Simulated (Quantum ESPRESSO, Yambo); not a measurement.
# ZrS2 (P-3m1): Bethe-Salpeter spectra with Yambo, part 4 of 4

Aim: the absorption spectrum of ZrS2 (P-3m1) with electron-hole interaction, and what each part of the kernel does.

Quantum ESPRESSO 7.5 and Yambo 5.3.0; PBE and many-body steps on it, plane waves. Known limits of the many-body steps: not at the basis limit; no spin-orbit coupling; bindings not settled in the k mesh.

So far. Step 16 (k mesh (9×9×6)): The lowest state lies at 2.647 eV, 0.205 eV under the direct gap. Step 17 (Empty states on the mesh, 12×12×6 mesh, 31 bands): On this mesh the gap is 1.031 eV.

## (19) k mesh (12×12×6)

This step: Bethe-Salpeter equation on PBE with a scissors shift, plane waves, norm-conserving pseudopotentials.

bse15.in reads:

```
optics
bss
bse
em1s
dipoles
rim_cut
RandQpts= 1000000
RandGvec= 1 RL
Chimod= "HARTREE"
BSKmod= "SEX"
BSEmod= "resonant"
BSSmod= "h"
BSENGexx= 30 Ry
BSENGBlk= 4 Ry
% BSEQptR
 1 | 1 |
%
% BSEBands
 10 | 15 |
%
% BEnRange
 0 | 6 | eV
%
% BDmRange
 0.1 | 0.1 | eV
%
BEnSteps= 121
% BLongDir
 1 | 0 | 0 |
%
% BndsRnXs
 1 | 31 |
%
NGsBlkXs= 4 Ry
% LongDrXs
 1 | 1 | 1 |
%
% KfnQP_E
 1.225 | 1.0 | 1.0 |
%
BSHayTrs= -0.02
```

Launch:

```bash
$ OMP_NUM_THREADS=1 mpirun -n 4 yambo -F bse15.in -J bse15 -C bse15 > bse15.log
```

The program printed:

```text
 Yambo, version 5.3.0

 [02] CORE Variables Setup
 =========================

  [... cell, symmetries and grids as in the set-up ...]

  [02.05] Energies & Occupations
  ==============================

  [X] === General ===
  [X] Electronic Temperature                        :  0.000000  0.000000 [eV K]
  [X] Bosonic    Temperature                        :  0.000000  0.000000 [eV K]
  [X] Finite Temperature mode                       : no
  [X] El. density                                   :  0.33666E+24 [cm-3]
[...]
[BSE] WF phases found       :  91.11111 [o/o]

   [08.01.06] BSE solver(s) @q1
   ============================

   [08.01.07] Haydock Solver in the optics basis @q1 using the hermitian scheme
   ============================================================================

   Accuracy (requested)      : -0.020000 [o/o]

   [WARNING] [EPS_extend] Possible inaccuracy in the EPS prolungation

   [WARNING] [EPS_extend] Possible inaccuracy in the EPS prolungation

   [WARNING] [EPS_extend] Possible inaccuracy in the EPS prolungation

   [WARNING] [EPS_extend] Possible inaccuracy in the EPS prolungation
   Iterations                :   48

 [11] Game Over & Game summary
```

Numbers from this step:

* transitions in the window: 7776
* direct gap of the transition levels: 2.853 eV

The window of bands is narrower than in the first exciton run, so this row is not like for like with it.

## (20) The runs together

| run | mesh | transitions | broadening (eV) | direct gap (eV) | lowest state (eV) | binding (eV) | mesh cell's term (eV) | tallest peak (eV) | height |
| --- | --- | --- | --- | --- | --- | --- | --- | --- | --- |
| excitons | 6×6×4 | 4320 | 0.1 | 2.853 | 2.561 | 0.292 | 0.199 | 3.15 | 33.8 |
| levels from G0W0 | 6×6×4 | 2592 | 0.1 | 2.811 | 2.541 | 0.270 | 0.199 | 3.00 | 33.1 |
| triplet (no exchange term) | 6×6×4 | 2592 | 0.1 | 2.853 | 2.548 | 0.304 | 0.199 | - | - |
| field along z | 6×6×4 | 4320 | 0.1 | 2.853 | - | - | - | 3.75 | 5.48 |
| beyond Tamm-Dancoff | 6×6×4 | 1296 | 0.1 | 2.853 | 2.561 | 0.291 | 0.199 | 3.15 | 31.8 |
| finite momentum (q 2) | 6×6×4 | 1296 | 0.1 | - | 2.559 | - | - | 3.95 | 5.08 |
| finite momentum (q 3) | 6×6×4 | 1296 | 0.1 | - | 2.556 | - | - | 4.00 | 2.34 |
| RPA with local fields (no direct term) | 6×6×4 | 4320 | 0.1 | 2.853 | - | - | - | 3.55 | 34.0 |
| k mesh (9×9×6) | 9×9×6 | 4374 | 0.1 | 2.853 | 2.647 | 0.205 | 0.147 | 3.05 | 32.9 |
| k mesh (12×12×6) | 12×12×6 | 7776 | 0.1 | 2.853 | - | - | - | 3.05 | 25.0 |

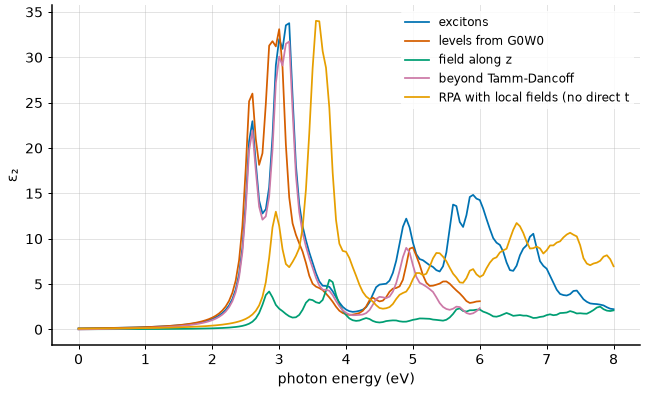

The spectra of the runs.

## (21) Results

```yaml
excitons: lowest state 2.561 eV (not settled in the k mesh)
levels_from_g0w0: lowest state 2.541 eV (not settled in the k mesh)
triplet_no_exchange_term: lowest state 2.548 eV (not settled in the k mesh)
field_along_z: tallest peak 3.8 eV
beyond_tamm_dancoff: lowest state 2.561 eV (not settled in the k mesh)
finite_momentum_q_2: lowest state 2.559 eV (not settled in the k mesh)
finite_momentum_q_3: lowest state 2.556 eV (not settled in the k mesh)
rpa_with_local_fields_no_direct_term: tallest peak 3.5 eV
k_mesh_9x9x6: lowest state 2.647 eV (not settled in the k mesh)
k_mesh_12x12x6: tallest peak 3.0 eV
```

In words: On the 6×6×4 mesh the lowest exciton lies at 2.561 eV, 0.292 eV below the direct gap; one cell of the mesh carries a screened Coulomb term of 0.20 eV by a cubic estimate, rough for this lattice, so this binding is not shown settled. That state is dark or weak; the first strong one lies at 2.582 eV. Bindings below are those of the lowest state. Levels from G0W0, against «excitons (6×6×4)»: the lowest state moves by −0.020 eV (keys changed: BSEBands, BEnRange, BEnSteps, KfnQP_E and the band window). Triplet (no exchange term), against «excitons (6×6×4)»: the lowest state moves by −0.012 eV (keys changed: BSEBands, BSENGexx, BEnRange, BEnSteps and the band window). Triplets are dark. Field along z, against «excitons (6×6×4)»: the tallest peak goes from 3.15 eV to 3.75 eV (keys changed: BSSmod, BLongDir and BSHayTrs). Beyond Tamm-Dancoff, against «excitons (6×6×4)»: the lowest state stays within 0.01 eV (keys changed: BSEBands, BSEmod, BEnRange, BEnSteps and the band window). Finite momentum (q 2), against «excitons (6×6×4)»: the lowest state stays within 0.01 eV (keys changed: BSEBands, BSEQptR, BEnRange, BEnSteps and the band window). Finite momentum (q 3), against «excitons (6×6×4)»: the lowest state stays within 0.01 eV (keys changed: BSEBands, BSEQptR, BEnRange, BEnSteps and the band window). RPA with local fields (no direct term), against «excitons (6×6×4)»: the tallest peak goes from 3.15 eV to 3.55 eV (keys changed: BSKmod, BSSmod and BSHayTrs). k mesh (9×9×6), against «excitons (6×6×4)»: the lowest state moves by +0.087 eV (keys changed: BndsRnXs, NGsBlkXs, BSEBands, BSENGBlk, BEnRange, BEnSteps, the mesh and the band window). k mesh (12×12×6), against «k mesh (9×9×6)»: the tallest peak stays (keys changed: BSSmod, BSHayTrs and the mesh). A rigid shift treats all transitions alike. In the G0W0 table the openings from the upper filled bands to the empty bands at the same k run from +0.99 to +1.61 eV (median +1.25), where the shift is +1.23 eV, so peaks stand off by such differences. Lines within a few meV of each other can be one level split by numerical noise, or distinct levels. Screening is static and electronic alone, and only transitions inside the band window count. The many-body steps are scalar-relativistic: spin-orbit coupling is not in them.

[Paths, hosts, dates, memory and timing lines, banners, echoed tables and standing remarks are left out of the program output.]

[Logs are printed without paths, hosts, clocks, repeated set-up lines and the standing remarks that a program may print on its own settings, such as how far it seeks lower states.]

[Runs of the session that timed out or met a known fault of the program may be left out.]

[Hosts, paths, dates, database ids (printed as entryN), source tags and the programs' standing remarks are cut or masked in the printed files.]
